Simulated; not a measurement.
## Run report: C2H8AlN, geometry relaxation

System: C2H8AlN.
Method: RKS PBE0-D4/def2-SVP.

The input holds or restrains some coordinates. Figures and captions count atoms from 1; the log counts them from 0 in places.

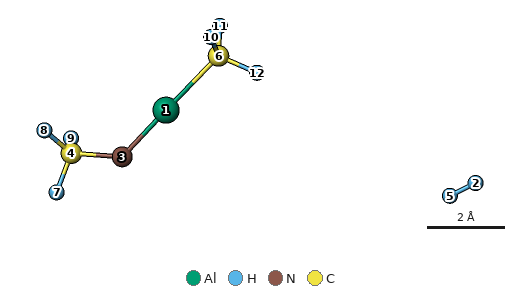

*The input geometry (ball-and-stick view, seen at a tilt; atoms are numbered from 1 in the order of the input). Sticks mark near contacts.*

Bond lengths as drawn: Al–C 2.01 Å, Al–N 1.70 Å, C–H 1.09 to 1.10 Å, C–N 1.45 Å and H–H 0.78 Å.

The input:
```yaml
crystal:
  periodic: [false, false, false]
  atoms:
    - {symbol: Al, position_ang: [0.277300, 0.187100, 0.803600]}
    - {symbol: H, position_ang: [-4.231700, -2.000900, -5.825400]}
    - {symbol: N, position_ang: [1.065600, 1.696400, 0.834700]}
    - {symbol: C, position_ang: [2.241000, 2.123900, 1.574800]}
    - {symbol: H, position_ang: [-3.728700, -1.445000, -5.618600]}
    - {symbol: C, position_ang: [-0.675200, -1.583100, 0.749900]}
    - {symbol: H, position_ang: [2.406300, 3.169100, 1.296500]}
    - {symbol: H, position_ang: [2.116900, 2.090400, 2.663100]}
    - {symbol: H, position_ang: [3.152000, 1.569700, 1.322100]}
    - {symbol: H, position_ang: [-1.378800, -1.691900, 1.585800]}
    - {symbol: H, position_ang: [0.012300, -2.436600, 0.791300]}
    - {symbol: H, position_ang: [-1.256900, -1.679200, -0.177900]}
basis:
  gaussian: {orbitals: def2-SVP}
hamiltonian: {xc: pbe0, dispersion: d4}
relax: {f_tol: 0.04, max_steps: 150, escape_saddle: false, constraints: [{distance: [1, 4]}, {distance: [0, 1]}, {distance: [2, 4]}]}
```

Machine: 4 threads of Intel Xeon, 163 GiB of memory available, shared host.

Launch command:
```bash
dft run in.yaml --threads 4 --pin off --events-out ev --progress --plain --max-ram 9574MiB
```

What the program printed:
```
Functional definition: PBE0
  name "PBE0"
  cite "Adamo & Barone, J. Chem. Phys. 110, 6158 (1999) doi:10.1063/1.478522"
  cite "Perdew, Burke & Ernzerhof, Phys. Rev. Lett. 77, 3865 (1996) doi:10.1103/PhysRevLett.77.3865"
  parent pbe
  parameter a = 0.25
  parameter kappa = 0.804
  parameter beta = 0.06672455060314922
  exchange = (1 - a)*pbe_x(kappa = kappa, mu = beta*pi^2/3) + a*exact_x
  correlation = pbe_c(beta = beta)
1089 factors; integrals over basis functions are off by at most 3.3e-4 eV
mean field evaluation 1: about -10261.5599 eV, gradient 7.6e1 eV
mean field evaluation 2: about -10177.2580 eV, gradient 1.6e2 eV
mean field evaluation 4: about -10276.0149 eV, gradient 1.1e1 eV
mean field evaluation 8: about -10276.3830 eV, gradient 6.1e-1 eV
mean field evaluation 16: about -10276.3840 eV, gradient 4.2e-5 eV
mean field -10276.38401136 eV, -377.6501468344 hartree, gradient 4.2e-5 eV, S^2 0.000000; 0 other end points of the search recorded, 0 dependent functions left out
the calculation of the forces begins
reference -10276.38405073 eV, -377.6501482810 hartree; 20, 20 occupied and 80, 80 virtual orbitals, 1089 factors
relax step   1: F+E_penalty+E_count = -10276.52404210 eV  Δ(F+E_penalty+E_count) = +0.000e0 eV  max|allowed force component| = 1.608e0 eV/Å  Δτ_max = 0.0000 Å  (27 SCF iters, accepted)
  distance H 1 - H 4 held at 0.777689 Å   reaction = +7.1935e-1 eV/Å
  distance Al 0 - H 1 held at 8.310359 Å   reaction = -1.5506e-1 eV/Å
  distance N 2 - H 4 held at 8.631268 Å   reaction = +2.1322e-1 eV/Å
these checks for a lower state are left out or cut short: starts, cluster_reference, orbital_swaps, neighbouring_geometries, increment
1089 factors; integrals over basis functions are off by at most 3.5e-4 eV
mean field -10276.56917402 eV, -377.6569514365 hartree, gradient 1.9e-5 eV, S^2 0.000000; 0 other end points of the search recorded, 0 dependent functions left out
[... from here on the field's lines of each further geometry are left out, up to the last ...]
relax step   2: F+E_penalty+E_count = -10276.70933816 eV  Δ(F+E_penalty+E_count) = -1.853e-1 eV  max|allowed force component| = 1.102e0 eV/Å  Δτ_max = 0.1065 Å  (29 SCF iters, accepted)
relax step   3: F+E_penalty+E_count = -10276.85673877 eV  Δ(F+E_penalty+E_count) = -1.474e-1 eV  max|allowed force component| = 1.215e0 eV/Å  Δτ_max = 0.1997 Å  (31 SCF iters, accepted)
relax step   4: F+E_penalty+E_count = -10276.96282997 eV  Δ(F+E_penalty+E_count) = -1.061e-1 eV  max|allowed force component| = 5.434e-1 eV/Å  Δτ_max = 0.1928 Å  (29 SCF iters, accepted)
relax step   5: F+E_penalty+E_count = -10277.03430578 eV  Δ(F+E_penalty+E_count) = -7.148e-2 eV  max|allowed force component| = 1.009e-1 eV/Å  Δτ_max = 0.1990 Å  (29 SCF iters, accepted)
relax step   6: F+E_penalty+E_count = -10277.05210896 eV  Δ(F+E_penalty+E_count) = -1.780e-2 eV  max|allowed force component| = 3.554e-2 eV/Å  Δτ_max = 0.1320 Å  (30 SCF iters, accepted)
relax step   7: F+E_penalty+E_count = -10276.98524565 eV  Δ(F+E_penalty+E_count) = +6.686e-2 eV  max|allowed force component| = 1.819e0 eV/Å  Δτ_max = 0.2014 Å  (29 SCF iters, rejected (line search))
relax step   8: F+E_penalty+E_count = -10277.05251511 eV  Δ(F+E_penalty+E_count) = -4.061e-4 eV  max|allowed force component| = 2.762e-2 eV/Å  Δτ_max = 0.0304 Å  (25 SCF iters, accepted)
relax step   9: F+E_penalty+E_count = -10277.05297829 eV  Δ(F+E_penalty+E_count) = -4.632e-4 eV  max|allowed force component| = 4.573e-2 eV/Å  Δτ_max = 0.0724 Å  (31 SCF iters, accepted)
relax step  10: F+E_penalty+E_count = -10277.05313263 eV  Δ(F+E_penalty+E_count) = -1.543e-4 eV  max|allowed force component| = 4.880e-2 eV/Å  Δτ_max = 0.0355 Å  (25 SCF iters, accepted)
the calculation of the forces begins
reference -10276.91349539 eV, -377.6696050135 hartree; 20, 20 occupied and 80, 80 virtual orbitals, 1089 factors
relax step  11: F+E_penalty+E_count = -10277.05325746 eV  Δ(F+E_penalty+E_count) = -1.248e-4 eV  max|allowed force component| = 3.217e-2 eV/Å  Δτ_max = 0.0359 Å  (26 SCF iters, accepted)
  distance H 1 - H 4 held at 0.777689 Å   reaction = +5.4146e-1 eV/Å
  distance Al 0 - H 1 held at 8.310359 Å   reaction = +3.2613e-2 eV/Å
  distance N 2 - H 4 held at 8.631268 Å   reaction = -3.6278e-2 eV/Å
1089 factors; integrals over basis functions are off by at most 4.0e-4 eV
mean field evaluation 96: about -10276.9134 eV, gradient 9.3e-2 eV
```

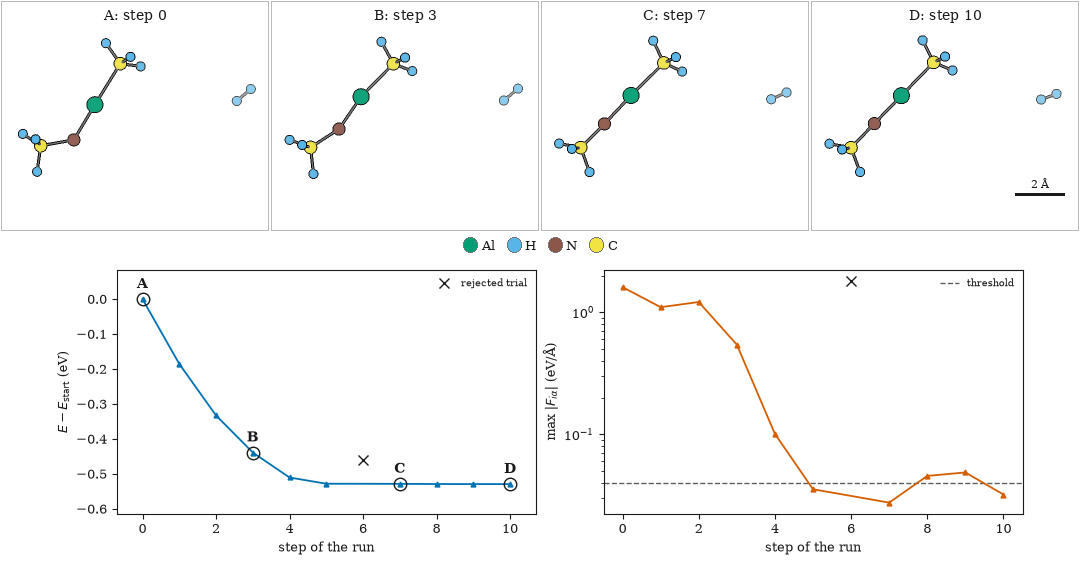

*Frames of the restrained relaxation (ball-and-stick view, seen at a tilt) above the curves, on which the letters mark them (the first geometry is step 0 here and step 1 in the log).*

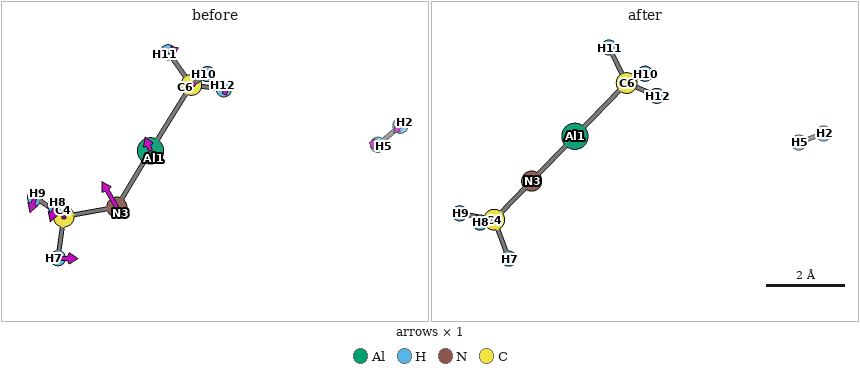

*Before (left) and after (right) the restrained relaxation, at one scale (ball-and-stick view, seen at a tilt). The pink arrows give the displacements, at true length.*

The energy falls by 0.529 eV in 10 geometry steps. The largest force component goes from 1.6 to 0.032 eV/Å. The line search rejected the trial step at point 6 (counted from 0) and went back. The atom that moves furthest after the best rigid fit is N3 (0.80 Å). By element the largest moves are N 0.80 Å, H 0.58 Å, Al 0.41 Å, C 0.15 Å. Among the contacts that change: Al1–N3 1.703 → 1.624 Å, Al1–C6 2.011 → 1.938 Å, N3–C4 1.453 → 1.404 Å, C4–H7 1.094 → 1.109 Å. Among the angles that change: Al1–N3–C4 130.1° → 179.6°, N3–C4–H7 105.9° → 112.7°, Al1–C6–H11 112.8° → 110.6°. (Atoms are counted from 1 in the order of the input.)

```
mean field -10276.91345663 eV, -377.6696035890 hartree, gradient 7.2e-6 eV, S^2 0.000000; 1 other end points of the search recorded, 0 dependent functions left out
the calculation of the forces begins
reference -10276.91349539 eV, -377.6696050135 hartree; 20, 20 occupied and 80, 80 virtual orbitals, 1089 factors
Total energy: -10277.05329623 eV, -377.6747425995 hartree
Atom 0 at     0.376894    -0.160657     1.019358 Å, force    -0.029971    -0.038277    -0.012579 eV/Å
Atom 1 at    -4.013479    -1.715940    -5.863067 Å, force     0.358398     0.255358     0.369660 eV/Å
Atom 2 at     1.379536     1.085407     1.298436 Å, force     0.031393     0.038210     0.014683 eV/Å
Atom 3 at     2.244659     2.162382     1.548493 Å, force    -0.012145    -0.013303    -0.003789 eV/Å
Atom 4 at    -3.528174    -1.369250    -5.363983 Å, force    -0.358221    -0.255199    -0.369533 eV/Å
Atom 5 at    -0.817730    -1.646827     0.673540 Å, force    -0.003164     0.002641    -0.005228 eV/Å
Atom 6 at     1.974400     3.071470     0.973537 Å, force     0.002226     0.004644    -0.001791 eV/Å
Atom 7 at     2.254352     2.467235     2.614918 Å, force     0.000915    -0.000265     0.000271 eV/Å
Atom 8 at     3.298268     1.936405     1.285643 Å, force     0.001272     0.001012    -0.000010 eV/Å
Atom 9 at    -1.579756    -1.722921     1.463933 Å, force     0.004699     0.000719    -0.005172 eV/Å
Atom 10 at    -0.257686    -2.593615     0.640143 Å, force    -0.002802     0.005827    -0.000102 eV/Å
Atom 11 at    -1.331184    -1.513787    -0.291051 Å, force     0.007400    -0.001367     0.013591 eV/Å
Dipole moment:    -0.394597    -0.489880    -0.109335 e Å
```

Trajectory as extended XYZ (Å, eV, eV/Å), 11 frames, from step=1 to step=11:
```
12
Properties=species:S:1:pos:R:3:forces:R:3 step=1 energy=-10276.52404
Al    0.2773    0.1871    0.8036    0.1795   0.0178   0.1250
H    -4.2317   -2.0009   -5.8254    0.3714   0.4098   0.1538
N     1.0656    1.6964    0.8347   -0.1514  -1.6859   0.5213
C     2.2410    2.1239    1.5748   -0.9425   0.4041  -0.8765
H    -3.7287   -1.4450   -5.6186   -0.3712  -0.4096  -0.1536
C    -0.6752   -1.5831    0.7499   -0.0341   0.7483  -0.2412
H     2.4063    3.1691    1.2965    0.4228   0.4416   0.1547
H     2.1169    2.0904    2.6631    0.0200   0.0131   0.3311
H     3.1520    1.5697    1.3221    0.3016  -0.1311  -0.0372
H    -1.3788   -1.6919    1.5858   -0.0401   0.1395   0.1283
H     0.0123   -2.4366    0.7913    0.2990   0.0694  -0.0074
H    -1.2569   -1.6792   -0.1779   -0.0552  -0.0171  -0.0983
12
Properties=species:S:1:pos:R:3:forces:R:3 step=2 energy=-10276.70934
Al    0.3092    0.1065    0.8456    0.1294   0.4768  -0.0445
H    -4.2305   -2.0857   -5.7610    0.3713   0.4107   0.1515
N     1.0719    1.6116    0.8928    0.4772  -1.0145   0.6930
C     2.2446    2.1671    1.5555   -0.8089   0.0114  -0.5988
H    -3.7277   -1.5286   -5.5571   -0.3710  -0.4105  -0.1513
C    -0.7139   -1.5711    0.7098    0.0430   0.3932  -0.1037
H     2.3827    3.2214    1.2608    0.0526   0.1260  -0.0021
H     2.1708    2.1578    2.6575   -0.0202   0.0312   0.0589
H     3.1839    1.6469    1.2990    0.0668  -0.0126  -0.0396
H    -1.4199   -1.6500    1.5510    0.0210  -0.0131  -0.0001
H     0.0076   -2.3997    0.7765   -0.0126  -0.0323   0.0069
H    -1.2785   -1.6762   -0.2305    0.0514   0.0336   0.0297
12
Properties=species:S:1:pos:R:3:forces:R:3 step=3 energy=-10276.85674
Al    0.3549    0.0419    0.9073   -1.0299  -1.4327  -0.2399
H    -4.1962   -2.0842   -5.7131    0.3713   0.4111   0.1506
N     1.1369    1.4517    0.9932    1.4231   1.0193   0.6744
C     2.2410    2.1761    1.5431   -0.3595   0.3495  -0.3703
H    -3.6934   -1.5265   -5.5104   -0.3710  -0.4109  -0.1503
C    -0.7371   -1.5654    0.6891    0.0562   0.0282  -0.0046
H     2.2765    3.2260    1.1786   -0.0488  -0.0955  -0.0023
H     2.2152    2.2506    2.6477   -0.0548  -0.0262   0.0049
H     3.2288    1.7445    1.2901   -0.0233  -0.0485  -0.0431
H    -1.4709   -1.6569    1.5067    0.0423   0.0445  -0.0280
H    -0.0742   -2.4470    0.7343   -0.0304   0.0714   0.0108
H    -1.2814   -1.6109   -0.2667    0.0251   0.0898  -0.0022
12
Properties=species:S:1:pos:R:3:forces:R:3 step=4 energy=-10276.96283
Al    0.4006   -0.0968    1.0073   -0.2565  -0.1341  -0.1431
H    -4.1516   -2.0418   -5.6678    0.3714   0.4103   0.1522
N     1.2219    1.3097    1.0921    0.9336   0.6585   0.4481
C     2.2498    2.2046    1.5305   -0.2634  -0.0147  -0.1431
H    -3.6486   -1.4852   -5.4628   -0.3711  -0.4101  -0.1519
C    -0.7741   -1.5976    0.6694   -0.0507  -0.2069  -0.1647
H     2.1770    3.2343    1.0824   -0.1111  -0.5380   0.1084
H     2.2466    2.3569    2.6359   -0.0540   0.0006  -0.2513
H     3.2748    1.8387    1.2873   -0.2233   0.0901  -0.0217
H    -1.5347   -1.6811    1.4635    0.0434  -0.0058  -0.0674
H    -0.1701   -2.5263    0.6704   -0.1797   0.1510  -0.0260
H    -1.2916   -1.5154   -0.3083    0.1615  -0.0007   0.2605
12
Properties=species:S:1:pos:R:3:forces:R:3 step=5 energy=-10277.03431
Al    0.4021   -0.1648    1.0987   -0.0077   0.0865  -0.1021
H    -4.0856   -1.9363   -5.6677    0.3738   0.3981   0.1771
N     1.3296    1.1732    1.1889    0.1492   0.0216   0.1870
C     2.2493    2.1848    1.5299   -0.0839  -0.0735  -0.0722
H    -3.5794   -1.3963   -5.4291   -0.3735  -0.3979  -0.1768
C    -0.7991   -1.6202    0.6654    0.0127  -0.0069   0.0335
H     2.0451    3.1384    1.0063   -0.0631   0.0417  -0.0664
H     2.2550    2.4320    2.6087   -0.0304  -0.0088   0.0666
H     3.2938    1.9215    1.2750    0.0566  -0.0338  -0.0283
H    -1.5919   -1.7191    1.4202   -0.0248  -0.0046   0.0249
H    -0.2483   -2.5702    0.6153    0.0107  -0.0401   0.0005
H    -1.2705   -1.4430   -0.3116   -0.0196   0.0176  -0.0439
12
Properties=species:S:1:pos:R:3:forces:R:3 step=6 energy=-10277.05211
Al    0.3910   -0.1528    1.0401    0.0101   0.0314  -0.0220
H    -4.0675   -1.8488   -5.7648    0.3685   0.2970   0.3258
N     1.3787    1.1178    1.2667   -0.0058  -0.0339   0.0250
C     2.2524    2.1830    1.5323    0.0220   0.0299   0.0082
H    -3.5685   -1.4457   -5.3251   -0.3683  -0.2968  -0.3257
C    -0.8075   -1.6265    0.6623    0.0010  -0.0053  -0.0012
H     1.9899    3.1033    0.9705   -0.0079  -0.0135  -0.0025
H     2.2667    2.4745    2.6028   -0.0019  -0.0034  -0.0095
H     3.3047    1.9538    1.2652   -0.0106  -0.0021  -0.0009
H    -1.5859   -1.7083    1.4353    0.0000   0.0020   0.0031
H    -0.2545   -2.5770    0.6247   -0.0012   0.0002   0.0010
H    -1.2993   -1.4733   -0.3102   -0.0058  -0.0055  -0.0014
12
Properties=species:S:1:pos:R:3:forces:R:3 step=7 energy=-10276.98525 accepted=F
Al    0.3935   -0.1318    1.0037   -1.5605  -1.8824  -0.4893
H    -4.0048   -1.6907   -5.8728    0.3096   0.1264   0.4679
N     1.4010    1.0472    1.3204    1.9553   2.4486   0.5993
C     2.2529    2.1765    1.5382   -0.4226  -0.4346  -0.2064
H    -3.5858   -1.5191   -5.2405   -0.3095  -0.1263  -0.4678
C    -0.8164   -1.6357    0.6608    0.1286   0.2012   0.0399
H     1.9381    3.0614    0.9360    0.0744  -0.1986   0.1483
H     2.2774    2.5171    2.5979   -0.0937  -0.1392  -0.1499
H     3.3120    1.9782    1.2615   -0.1638  -0.0428   0.0120
H    -1.5727   -1.6994    1.4596    0.0298  -0.0064  -0.0354
H    -0.2556   -2.5831    0.6379   -0.0067   0.0249   0.0090
H    -1.3396   -1.5206   -0.3030    0.0590   0.0290   0.0725
12
Properties=species:S:1:pos:R:3:forces:R:3 step=8 energy=-10277.05251
Al    0.3897   -0.1555    1.0390   -0.0012   0.0155  -0.0294
H    -4.0559   -1.8257   -5.7807    0.3671   0.2901   0.3335
N     1.3825    1.1090    1.2744   -0.0024  -0.0235   0.0281
C     2.2514    2.1798    1.5357   -0.0055   0.0057  -0.0141
H    -3.5588   -1.4319   -5.3306   -0.3669  -0.2900  -0.3334
C    -0.8100   -1.6295    0.6628    0.0037   0.0019   0.0080
H     1.9803    3.0952    0.9703    0.0096  -0.0038   0.0095
H     2.2658    2.4734    2.6054    0.0023   0.0023  -0.0082
H     3.3036    1.9539    1.2659   -0.0049   0.0069   0.0030
H    -1.5865   -1.7074    1.4382   -0.0025  -0.0024   0.0033
H    -0.2575   -2.5803    0.6285    0.0003  -0.0040   0.0009
H    -1.3046   -1.4811   -0.3089    0.0004   0.0013  -0.0011
12
Properties=species:S:1:pos:R:3:forces:R:3 step=9 energy=-10277.05298
Al    0.3847   -0.1603    1.0323   -0.0367  -0.0423  -0.0273
H    -4.0311   -1.7709   -5.8211    0.3630   0.2725   0.3525
N     1.3869    1.0909    1.2894    0.0470   0.0630   0.0309
C     2.2481    2.1716    1.5420   -0.0353  -0.0305  -0.0249
H    -3.5396   -1.4011   -5.3452   -0.3628  -0.2723  -0.3524
C    -0.8153   -1.6386    0.6677    0.0093   0.0167   0.0135
H     1.9689    3.0818    0.9725    0.0067  -0.0036   0.0048
H     2.2622    2.4714    2.6095    0.0005  -0.0011   0.0052
H     3.3012    1.9527    1.2714    0.0034   0.0002   0.0003
H    -1.5881   -1.7127    1.4475    0.0001   0.0015  -0.0021
H    -0.2632   -2.5897    0.6364    0.0050  -0.0022  -0.0019
H    -1.3145   -1.4952   -0.3025   -0.0002  -0.0019   0.0012
12
Properties=species:S:1:pos:R:3:forces:R:3 step=10 energy=-10277.05313
Al    0.3812   -0.1606    1.0264   -0.0444  -0.0521  -0.0246
H    -4.0216   -1.7437   -5.8417    0.3607   0.2636   0.3615
N     1.3844    1.0871    1.2947    0.0462   0.0650   0.0228
C     2.2463    2.1673    1.5451   -0.0252  -0.0320  -0.0155
H    -3.5333   -1.3858   -5.3537   -0.3605  -0.2634  -0.3614
C    -0.8167   -1.6427    0.6707    0.0044   0.0147  -0.0004
H     1.9701    3.0764    0.9726    0.0035   0.0001   0.0058
H     2.2585    2.4690    2.6123    0.0015   0.0043   0.0008
H     3.2996    1.9459    1.2775    0.0041   0.0013   0.0009
H    -1.5852   -1.7164    1.4550    0.0068  -0.0046  -0.0017
H    -0.2606   -2.5916    0.6381   -0.0021   0.0004   0.0058
H    -1.3226   -1.5050   -0.2970    0.0051   0.0029   0.0058
12
Properties=species:S:1:pos:R:3:forces:R:3 step=11 energy=-10277.05326
Al    0.3769   -0.1607    1.0194   -0.0300  -0.0383  -0.0126
H    -4.0135   -1.7159   -5.8631    0.3584   0.2554   0.3697
N     1.3795    1.0854    1.2984    0.0314   0.0382   0.0147
C     2.2447    2.1624    1.5485   -0.0121  -0.0133  -0.0038
H    -3.5282   -1.3693   -5.3640   -0.3582  -0.2552  -0.3695
C    -0.8177   -1.6468    0.6735   -0.0032   0.0026  -0.0052
H     1.9744    3.0715    0.9735    0.0022   0.0046  -0.0018
H     2.2544    2.4672    2.6149    0.0009  -0.0003   0.0003
H     3.2983    1.9364    1.2856    0.0013   0.0010   0.0000
H    -1.5798   -1.7229    1.4639    0.0047   0.0007  -0.0052
H    -0.2577   -2.5936    0.6401   -0.0028   0.0058  -0.0001
H    -1.3312   -1.5138   -0.2911    0.0074  -0.0014   0.0136
```

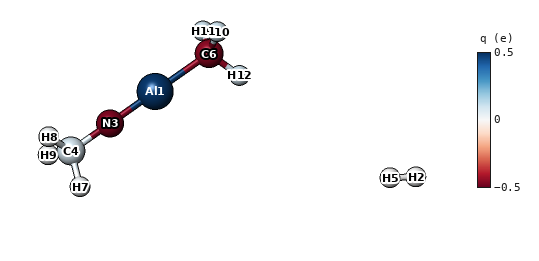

*Mulliken charges, as the colour of each atom (ball-and-stick view, seen at a tilt; atoms are numbered from 1 in the order of the input; Mulliken charges depend strongly on the basis).*

By element: Al +0.48, H 0.00 to +0.10, N −0.46 and C −0.45 to +0.08 e.

Results in brief:

| quantity | value |
| --- | --- |
| outcome | converged under the restraints of the input |
| total energy | −10277.0533 eV |
| mean-field energy | −10276.9135 eV |
| dispersion energy | −0.1398 eV |
| SCF solution under orbital rotations | stable |
| largest force (length of the vector) at the end, held atoms and coordinates included | 0.575 eV/Å |
| dipole moment | 3.07 D |
| wall time | 9.5 s (CPU time 31 s) |
| peak memory | 0.21 GiB |
